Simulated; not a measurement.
# AlP (singlet): wave-function methods side by side at distance Al1–P2 = 3.305 Å, cc-pVDZ

How much of the correlation energy of AlP (singlet) does each wave-function method recover here?

Program: an electronic-structure code, Gaussian basis. Level of theory: cc-pVDZ, core rule «outside noble gas», up to 10 orbitals frozen. These are calculated values, not measurements.

Plan: UHF; CCSD(T) on RHF; CCSD(T) on UHF; BCCD(T) on RHF; CISD; CCSDT(Q) on RHF; CCSDT(Q) on UHF; CCSDTQ on RHF; CASSCF and MRCISD+Q, 2 electrons in 2 orbitals; CASSCF and NEVPT2, 2 electrons in 2 orbitals; CASSCF and MRCISD+Q, 8 electrons in 8 orbitals; CASSCF and MRCISD+Q(relaxed), 8 electrons in 8 orbitals; CASSCF and NEVPT2, 8 electrons in 8 orbitals.

32 further runs of the same task are left out: 6 for a known fault of the program, 21 that didn't finish, 5 set aside as unsound or not needed.

### 1 What is computed

The geometry derives from a PBE0/def2-TZVP stationary point (not a proven minimum). One bond is set to the value named and the two fragments are kept rigid.

2 atoms, charge 0, spin multiplicity 1.

Atoms are counted from 1 here; the program's logs count them from 0.

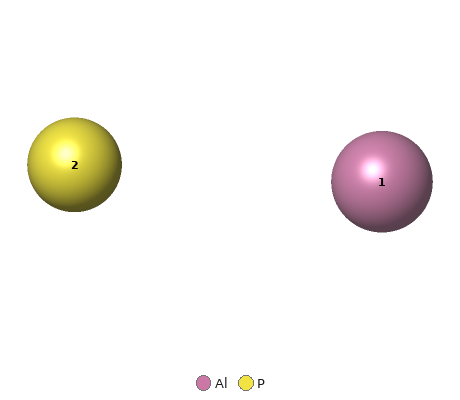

The structure; aluminium pink, phosphorus yellow; atoms are numbered from 1 in the order of the file.

In the tables R marks a restricted determinant and U an unrestricted one; 'pair' is the active space of 2 electrons in 2 orbitals; 'valence' is the active space of 8 electrons in 8 orbitals; energies count from the table's Hartree-Fock row.

### 2 UHF

in.yaml

```yaml
crystal:
  periodic: [false, false, false]
  atoms:
    - {symbol: Al, position_ang: [0.000000, 0.000000, 0.000000]}
    - {symbol: P, position_ang: [0.000000, 0.000000, 3.305000]}
basis:
  gaussian: {orbitals: cc-pVDZ}
magnetization: {spin_polarized: true, initial_magnetization: 0}
hamiltonian: {xc: hf}
output: {orbitals: {seedname: orbitals}}
```

Run with:

```bash
$ dft run in.yaml --threads 1 --pin off --events-out ev --progress --plain --max-ram 2393MiB
```

The program printed:

```text
Functional definition: HF
  name "HF"
  cite "Fock, Z. Phys. 61, 126 (1930) doi:10.1007/BF01340294"
  parent pbe
  exchange = exact_x
  correlation = 0
374 factors; integrals over basis functions are off by at most 6.1e-4 eV
mean field evaluation 1: about -15850.0246 eV, gradient 6.8e0 eV
mean field evaluation 2: about -15850.0374 eV, gradient 6.8e0 eV
mean field evaluation 4: about -15850.8360 eV, gradient 7.8e-1 eV
mean field evaluation 8: about -15850.8586 eV, gradient 2.5e-1 eV
mean field evaluation 16: about -15851.1037 eV, gradient 1.5e0 eV
mean field evaluation 32: about -15852.4039 eV, gradient 1.3e-1 eV
mean field evaluation 64: about -15850.7787 eV, gradient 1.3e-1 eV
mean field evaluation 96: about -15851.2815 eV, gradient 5.3e0 eV
mean field evaluation 128: about -15851.9687 eV, gradient 3.0e0 eV
mean field evaluation 160: about -15851.9666 eV, gradient 3.0e0 eV
mean field evaluation 192: about -15848.6608 eV, gradient 8.7e0 eV
mean field evaluation 224: about -15852.2904 eV, gradient 1.2e0 eV
mean field evaluation 256: about -15851.8530 eV, gradient 1.0e0 eV
mean field evaluation 288: about -15849.4977 eV, gradient 6.0e0 eV
mean field evaluation 320: about -15851.1233 eV, gradient 5.0e0 eV
mean field evaluation 352: about -15850.6715 eV, gradient 4.1e-1 eV
mean field evaluation 384: about -15844.1441 eV, gradient 1.7e1 eV
mean field evaluation 416: about -15838.8036 eV, gradient 2.2e1 eV
mean field evaluation 448: about -15850.4815 eV, gradient 3.6e-2 eV
mean field -15852.40420488 eV, -582.5651093837 hartree, gradient 1.2e-5 eV, S^2 1.423638; 12 other end points of the search recorded, 0 dependent functions left out
reference -15852.40420488 eV, -582.5651093837 hartree; 14, 14 occupied and 22, 22 virtual orbitals, 374 factors
Total energy: -15852.40420488 eV, -582.5651093837 hartree
```

It took 2 s on 1 thread of Arm Neoverse V1, shared host.

From the report: ⟨S²⟩ of the determinant 1.424 (pure singlet: 0.00). The determinant is far from a pure spin state, so its energy mixes those of several spin states (harmless only where they are near-degenerate, as at dissociation).

The unrestricted solution breaks the spin symmetry, so the restricted determinant is unstable here.

### 3 CCSD(T) on RHF

in.yaml

```yaml
crystal:
  periodic: [false, false, false]
  atoms:
    - {symbol: Al, position_ang: [0.000000, 0.000000, 0.000000]}
    - {symbol: P, position_ang: [0.000000, 0.000000, 3.305000]}
basis:
  gaussian: {orbitals: cc-pVDZ}
magnetization: {spin_polarized: false}
correlation: {method: ccsd_t, electrons: outside_noble_gas}
```

Launched as before.

The program printed (excerpt; [...] marks lines left out):

```text
Functional definition: HF
  name "HF"
  cite "Fock, Z. Phys. 61, 126 (1930) doi:10.1007/BF01340294"
  parent pbe
[...]
374 factors; integrals over basis functions are off by at most 6.1e-4 eV
[...]
mean field -15850.86297300 eV, -582.5084701568 hartree, gradient 2.7e-6 eV, S^2 0.000000; 9 other end points of the search recorded, 0 dependent functions left out; unrestricted orbitals would lower it
[...]
determinant -15850.86297300 eV, -582.5084701568 hartree, with singles and doubles -15855.46852492 eV, -582.6777210684 hartree
determinant -15849.38398691 eV, -582.4541184205 hartree, with singles and doubles -15854.25853252 eV, -582.6332546676 hartree
[...]
unrestricted determinant -15852.40420487 eV, -582.5651093836 hartree, S^2 1.4236
10 core orbitals not correlated: weight in the atoms' cores, before any rotation towards them, 1.000 or more for the frozen orbitals, at most 0.000 for the correlated occupied ones
reference -15850.86297300 eV, -582.5084701568 hartree; 4, 4 occupied and 22, 22 virtual orbitals, 374 factors
second order -3.50110059 eV of doubles, -0.00000000 eV of singles
cycle   1  -4.60945825 eV  change   -3.9e-3 eV  update   1.1e-2
[...]
cycle  12  -4.64410996 eV  change   -1.4e-6 eV  update   7.2e-6
perturbative correction -0.25298127 eV, -0.0092968901 hartree
Total energy: -15855.76006422 eV, -582.6884349400 hartree
```

It took 3 s on 1 thread of Arm Neoverse V1, shared host.

From the report: correlation -4.8971 eV; T1 0.033; largest double amplitude 0.20.

### 4 CCSD(T) on UHF

Edit in.yaml of step 3 so:

```diff
@@ -7,3 +7,3 @@
   gaussian: {orbitals: cc-pVDZ}
-magnetization: {spin_polarized: false}
+magnetization: {spin_polarized: true, initial_magnetization: 0}
 correlation: {method: ccsd_t, electrons: outside_noble_gas}
```

The command is unchanged.

The program printed (excerpt; [...] marks lines left out):

```text
Functional definition: HF
  name "HF"
  cite "Fock, Z. Phys. 61, 126 (1930) doi:10.1007/BF01340294"
  parent pbe
[...]
374 factors; integrals over basis functions are off by at most 6.1e-4 eV
[...]
mean field -15852.40420488 eV, -582.5651093837 hartree, gradient 2.9e-6 eV, S^2 1.423641; 35 other end points of the search recorded, 0 dependent functions left out
determinant -15852.40420488 eV, -582.5651093837 hartree, with singles and doubles -15856.43968180 eV, -582.7134104252 hartree
determinant -15852.12063763 eV, -582.5546884797 hartree, with singles and doubles -15855.76871604 eV, -582.6887528886 hartree
determinant -15852.02223161 eV, -582.5510721250 hartree, with singles and doubles -15855.69879784 eV, -582.6861834420 hartree
determinant -15851.88612497 eV, -582.5460702984 hartree, with singles and doubles -15855.46318508 eV, -582.6775248326 hartree
[...]
determinant -15852.40420488 eV, -582.5651093837 hartree, with singles and doubles -15856.47934654 eV, -582.7148680776 hartree
determinant -15852.32103065 eV, -582.5620527871 hartree, with singles and doubles -15856.50255600 eV, -582.7157210097 hartree
10 core orbitals not correlated: weight in the atoms' cores, before any rotation towards them, 1.000 or more for the frozen orbitals, at most 0.000 for the correlated occupied ones
reference -15852.32103045 eV, -582.5620527798 hartree; 4, 4 occupied and 22, 22 virtual orbitals, 374 factors
second order -3.04154156 eV of doubles, -0.00000000 eV of singles
cycle   1  -4.18152514 eV  change    2.1e-7 eV  update   1.6e-4
[...]
cycle   5  -4.18152263 eV  change    1.1e-6 eV  update   8.2e-6
perturbative correction -0.27959528 eV, -0.0102749370 hartree
WARN: the results are in doubt because among natural orbitals the method converges to other amplitudes
Total energy: -15856.78214835 eV, -582.7259958390 hartree
In doubt: among natural orbitals the method converges to other amplitudes
```

Wall time 12 s (1 thread of Arm Neoverse V1, shared host).

From the report: ⟨S²⟩ of the determinant 1.023 (pure singlet: 0.00); correlation -4.4611 eV; T1 0.028; largest double amplitude 0.25. The determinant is far from a pure spin state, so its energy mixes those of several spin states (harmless only where they are near-degenerate, as at dissociation). Mind the lines of doubt at the end of the log.

### 5 BCCD(T) on RHF

in.yaml

```yaml
crystal:
  periodic: [false, false, false]
  atoms:
    - {symbol: Al, position_ang: [0.000000, 0.000000, 0.000000]}
    - {symbol: P, position_ang: [0.000000, 0.000000, 3.305000]}
basis:
  gaussian: {orbitals: cc-pVDZ}
magnetization: {spin_polarized: false}
correlation: {method: bccd_t, electrons: outside_noble_gas}
```

Same command.

The program printed (excerpt; [...] marks lines left out):

```text
Functional definition: HF
  name "HF"
  cite "Fock, Z. Phys. 61, 126 (1930) doi:10.1007/BF01340294"
  parent pbe
[...]
374 factors; integrals over basis functions are off by at most 6.1e-4 eV
[...]
mean field -15850.86297300 eV, -582.5084701568 hartree, gradient 2.7e-6 eV, S^2 0.000000; 9 other end points of the search recorded, 0 dependent functions left out; unrestricted orbitals would lower it
[...]
determinant -15850.86297300 eV, -582.5084701568 hartree, with singles and doubles -15855.46852492 eV, -582.6777210684 hartree
determinant -15849.38398691 eV, -582.4541184205 hartree, with singles and doubles -15854.25853252 eV, -582.6332546676 hartree
[...]
unrestricted determinant -15852.40420487 eV, -582.5651093836 hartree, S^2 1.4236
10 core orbitals not correlated: weight in the atoms' cores, before any rotation towards them, 1.000 or more for the frozen orbitals, at most 0.000 for the correlated occupied ones
reference -15850.86297300 eV, -582.5084701568 hartree; 4, 4 occupied and 22, 22 virtual orbitals, 374 factors
second order -3.50110059 eV of doubles, -0.00000000 eV of singles
cycle   1  -4.58716032 eV  change    1.8e-2 eV  update   2.6e-2
[...]
cycle  15  -4.62091567 eV  change    1.1e-6 eV  update   6.0e-6
perturbative correction -0.26888767 eV, -0.0098814396 hartree
Total energy: -15855.75277634 eV, -582.6881671152 hartree
```

It took 3.2 s on 1 thread of Arm Neoverse V1, shared host.

From the report: correlation -4.8898 eV; largest double amplitude 0.15.

### 6 CISD

in.yaml

```yaml
crystal:
  periodic: [false, false, false]
  atoms:
    - {symbol: Al, position_ang: [0.000000, 0.000000, 0.000000]}
    - {symbol: P, position_ang: [0.000000, 0.000000, 3.305000]}
basis:
  gaussian: {orbitals: cc-pVDZ}
correlation: {active_space: {ras: {orbitals: [4, 0, 22], electrons: 8, max_holes: 2, max_particles: 2}, fixed_orbitals: true}}
```

The command is unchanged.

The program printed:

```text
Functional definition: HF
  name "HF"
  cite "Fock, Z. Phys. 61, 126 (1930) doi:10.1007/BF01340294"
  parent pbe
  exchange = exact_x
  correlation = 0
374 factors; integrals over basis functions are off by at most 6.1e-4 eV
mean field evaluation 1: about -15850.0387 eV, gradient 9.6e0 eV
mean field evaluation 2: about -15850.0398 eV, gradient 9.6e0 eV
mean field evaluation 4: about -15850.8397 eV, gradient 1.1e0 eV
mean field evaluation 8: about -15850.8630 eV, gradient 4.9e-3 eV
mean field evaluation 16: about -15846.0303 eV, gradient 1.7e1 eV
mean field evaluation 32: about -15849.3840 eV, gradient 3.0e-3 eV
mean field evaluation 64: about -15850.1121 eV, gradient 1.9e0 eV
mean field evaluation 96: about -15849.3840 eV, gradient 3.0e-3 eV
mean field -15850.86297300 eV, -582.5084701568 hartree, gradient 2.7e-6 eV, S^2 0.000000; 9 other end points of the search recorded, 0 dependent functions left out
reference -15850.86297300 eV, -582.5084701568 hartree; 14, 14 occupied and 22, 22 virtual orbitals, 374 factors
state -15855.03644706 eV, -582.6618424997 hartree
Total energy: -15855.03644706 eV, -582.6618424997 hartree
```

Run time: 1.1 s. Hardware: 1 thread of Arm Neoverse V1, shared host.

From the report: 2,923 determinants.

### 7 CCSDT(Q) on RHF

in.yaml

```yaml
crystal:
  periodic: [false, false, false]
  atoms:
    - {symbol: Al, position_ang: [0.000000, 0.000000, 0.000000]}
    - {symbol: P, position_ang: [0.000000, 0.000000, 3.305000]}
basis:
  gaussian: {orbitals: cc-pVDZ}
magnetization: {spin_polarized: false}
correlation: {method: ccsdt_q, electrons: outside_noble_gas}
```

The command is unchanged.

The program printed (excerpt; [...] marks lines left out):

```text
Functional definition: HF
  name "HF"
  cite "Fock, Z. Phys. 61, 126 (1930) doi:10.1007/BF01340294"
  parent pbe
[...]
651 factors; integrals over basis functions are off by at most 1.7e-7 eV
[...]
mean field -15850.86297690 eV, -582.5084703001 hartree, gradient 1.9e-6 eV, S^2 0.000000; 9 other end points of the search recorded, 0 dependent functions left out; unrestricted orbitals would lower it
[...]
determinant -15850.86297690 eV, -582.5084703001 hartree, with singles and doubles -15855.46855377 eV, -582.6777221285 hartree
determinant -15849.38403891 eV, -582.4541203316 hartree, with singles and doubles -15854.25860424 eV, -582.6332573033 hartree
[...]
unrestricted determinant -15852.40421881 eV, -582.5651098958 hartree, S^2 1.4237
10 core orbitals not correlated: weight in the atoms' cores, before any rotation towards them, 1.000 or more for the frozen orbitals, at most 0.000 for the correlated occupied ones
reference -15850.86297690 eV, -582.5084703001 hartree; 4, 4 occupied and 22, 22 virtual orbitals, 651 factors
second order -3.50114238 eV of doubles, -0.00000000 eV of singles
cycle   1  -4.14893811 eV  change   -6.5e-1 eV  update   1.2e-1
[...]
cycle   8  -5.07835607 eV  change    1.7e-7 eV  update   9.5e-8
perturbative correction -0.07794883 eV, -0.0028645667 hartree
WARN: these amplitudes may be one of several solutions (largest doubles amplitude 0.50, level shift 0.00 eV)
Total energy: -15856.01928180 eV, -582.6979610101 hartree
```

Run time: 6.5 s. Hardware: 1 thread of Arm Neoverse V1, shared host.

From the report: correlation -5.1563 eV; T1 0.038; largest double amplitude 0.50. The report flags that the cluster equations may have other roots.

### 8 CCSDT(Q) on UHF

Edit in.yaml of step 7 so:

```diff
@@ -7,3 +7,3 @@
   gaussian: {orbitals: cc-pVDZ}
-magnetization: {spin_polarized: false}
+magnetization: {spin_polarized: true, initial_magnetization: 0}
 correlation: {method: ccsdt_q, electrons: outside_noble_gas}
```

The command is unchanged.

The program printed (excerpt; [...] marks lines left out):

```text
Functional definition: HF
  name "HF"
  cite "Fock, Z. Phys. 61, 126 (1930) doi:10.1007/BF01340294"
  parent pbe
[...]
651 factors; integrals over basis functions are off by at most 1.7e-7 eV
[...]
mean field -15852.40421881 eV, -582.5651098959 hartree, gradient 1.6e-6 eV, S^2 1.423651; 35 other end points of the search recorded, 0 dependent functions left out
determinant -15852.40421881 eV, -582.5651098959 hartree, with singles and doubles -15856.43970472 eV, -582.7134112674 hartree
determinant -15852.12065727 eV, -582.5546892013 hartree, with singles and doubles -15855.76874059 eV, -582.6887537907 hartree
determinant -15852.02226685 eV, -582.5510734201 hartree, with singles and doubles -15855.69883282 eV, -582.6861847274 hartree
determinant -15851.88616272 eV, -582.5460716856 hartree, with singles and doubles -15855.46322905 eV, -582.6775264487 hartree
[...]
determinant -15852.40421881 eV, -582.5651098959 hartree, with singles and doubles -15856.47937116 eV, -582.7148689825 hartree
determinant -15852.32103896 eV, -582.5620530926 hartree, with singles and doubles -15856.50257809 eV, -582.7157218213 hartree
10 core orbitals not correlated: weight in the atoms' cores, before any rotation towards them, 1.000 or more for the frozen orbitals, at most 0.000 for the correlated occupied ones
reference -15852.32103875 eV, -582.5620530848 hartree; 4, 4 occupied and 22, 22 virtual orbitals, 651 factors
second order -3.04157240 eV of doubles, -0.00000000 eV of singles
cycle   1  -3.67516874 eV  change   -6.3e-1 eV  update   1.1e-1
[...]
cycle  37  -4.83454973 eV  change    1.5e-7 eV  update   1.6e-7
perturbative correction -0.08733464 eV, -0.0032094887 hartree
WARN: the results are in doubt because among natural orbitals full CI differs from the method by +1.365 eV
Total energy: -15857.24292312 eV, -582.7429289993 hartree
In doubt: among natural orbitals full CI differs from the method by +1.365 eV
```

Wall time 22 s (1 thread of Arm Neoverse V1, shared host).

From the report: ⟨S²⟩ of the determinant 1.023 (pure singlet: 0.00); correlation -4.9219 eV; T1 0.034; largest double amplitude 0.80. The determinant is far from a pure spin state, so its energy mixes those of several spin states (harmless only where they are near-degenerate, as at dissociation). The program marks this result as in doubt; its last lines say why.

### 9 CCSDTQ on RHF

in.yaml

```yaml
crystal:
  periodic: [false, false, false]
  atoms:
    - {symbol: Al, position_ang: [0.000000, 0.000000, 0.000000]}
    - {symbol: P, position_ang: [0.000000, 0.000000, 3.305000]}
basis:
  gaussian: {orbitals: cc-pVDZ}
magnetization: {spin_polarized: false}
correlation: {method: ccsdtq, electrons: outside_noble_gas}
```

Same command.

The program printed (excerpt; [...] marks lines left out):

```text
Functional definition: HF
  name "HF"
  cite "Fock, Z. Phys. 61, 126 (1930) doi:10.1007/BF01340294"
  parent pbe
[...]
651 factors; integrals over basis functions are off by at most 1.7e-7 eV
[...]
mean field -15850.86297690 eV, -582.5084703001 hartree, gradient 1.9e-6 eV, S^2 0.000000; 9 other end points of the search recorded, 0 dependent functions left out; unrestricted orbitals would lower it
[...]
determinant -15850.86297690 eV, -582.5084703001 hartree, with singles and doubles -15855.46855377 eV, -582.6777221285 hartree
determinant -15849.38403891 eV, -582.4541203316 hartree, with singles and doubles -15854.25860424 eV, -582.6332573033 hartree
[...]
unrestricted determinant -15852.40421881 eV, -582.5651098958 hartree, S^2 1.4237
10 core orbitals not correlated: weight in the atoms' cores, before any rotation towards them, 1.000 or more for the frozen orbitals, at most 0.000 for the correlated occupied ones
reference -15850.86297690 eV, -582.5084703001 hartree; 4, 4 occupied and 22, 22 virtual orbitals, 651 factors
second order -3.50114238 eV of doubles, -0.00000000 eV of singles
cycle   1  -4.14893811 eV  change   -6.5e-1 eV  update   1.2e-1
[...]
cycle   7  -5.15071298 eV  change   -3.4e-7 eV  update   1.6e-7
WARN: these amplitudes may be one of several solutions (largest doubles amplitude 0.55, level shift 0.00 eV)
Total energy: -15856.01368987 eV, -582.6977555107 hartree
```

Wall time 87 s (1 thread of Arm Neoverse V1, shared host); peak memory 0.31 GiB.

From the report: correlation -5.1507 eV; T1 0.039; largest double amplitude 0.55. The report flags that the cluster equations may have other roots.

### 10 CASSCF and MRCISD+Q, 2 electrons in 2 orbitals

Edit in.yaml of step 9 so:

```diff
@@ -7,3 +7,2 @@
   gaussian: {orbitals: cc-pVDZ}
-magnetization: {spin_polarized: false}
-correlation: {method: ccsdtq, electrons: outside_noble_gas}
+correlation: {method: fic_mrcisd_q, electrons: outside_noble_gas, active_space: {window: {electrons: 2, orbitals: 2}}}
```

Launched as before.

The program printed (excerpt; [...] marks lines left out):

```text
Functional definition: HF
  name "HF"
  cite "Fock, Z. Phys. 61, 126 (1930) doi:10.1007/BF01340294"
  parent pbe
[...]
374 factors; integrals over basis functions are off by at most 6.1e-4 eV
[...]
mean field -15850.86297300 eV, -582.5084701568 hartree, gradient 2.7e-6 eV, S^2 0.000000; 9 other end points of the search recorded, 0 dependent functions left out; unrestricted orbitals would lower it
reference -15850.86297300 eV, -582.5084701568 hartree; 14, 14 occupied and 22, 22 virtual orbitals, 374 factors
state -15851.44571760 eV, -582.5298856259 hartree
contracted CI cycle   1: correlation 0.00000000 eV, 0.0000000000 hartree, residual 1.22e1 eV
contracted CI cycle   2: correlation -3.79307203 eV, -0.1393928262 hartree, residual 2.23e0 eV
contracted CI cycle   3: correlation -3.95485316 eV, -0.1453381731 hartree, residual 7.21e-1 eV
[...]
contracted CI cycle   7: correlation -3.83928816 eV, -0.1410912376 hartree, residual 1.09e-1 eV
contracted CI cycle   8: correlation -3.83983693 eV, -0.1411114044 hartree, residual 5.43e-2 eV
contracted CI cycle   9: correlation -3.83994216 eV, -0.1411152717 hartree, residual 2.53e-2 eV
contracted CI cycle  10: correlation -3.83996376 eV, -0.1411160654 hartree, residual 1.07e-2 eV
contracted CI cycle  11: correlation -3.83996919 eV, -0.1411162648 hartree, residual 6.99e-3 eV
contracted CI cycle  12: correlation -3.83997167 eV, -0.1411163559 hartree, residual 3.85e-3 eV
contracted CI cycle  13: correlation -3.83997220 eV, -0.1411163754 hartree, residual 1.47e-3 eV
contracted CI cycle  14: correlation -3.83997228 eV, -0.1411163786 hartree, residual 6.78e-4 eV
state -15851.28410454 eV, -582.5239464555 hartree; corrected -15855.71453459 eV, -582.6867617569 hartree
state -15851.44571760 eV, -582.5298856259 hartree; corrected -15855.97993892 eV, -582.6965151862 hartree
[...]
Total energy: -15855.97993892 eV, -582.6965151862 hartree
```

Run time: 2.3 s. Hardware: 1 thread of Arm Neoverse V1, shared host.

From the report: 2 determinants; active occupations 1.00, 1.00.

(Continued in part 2 of 2.)
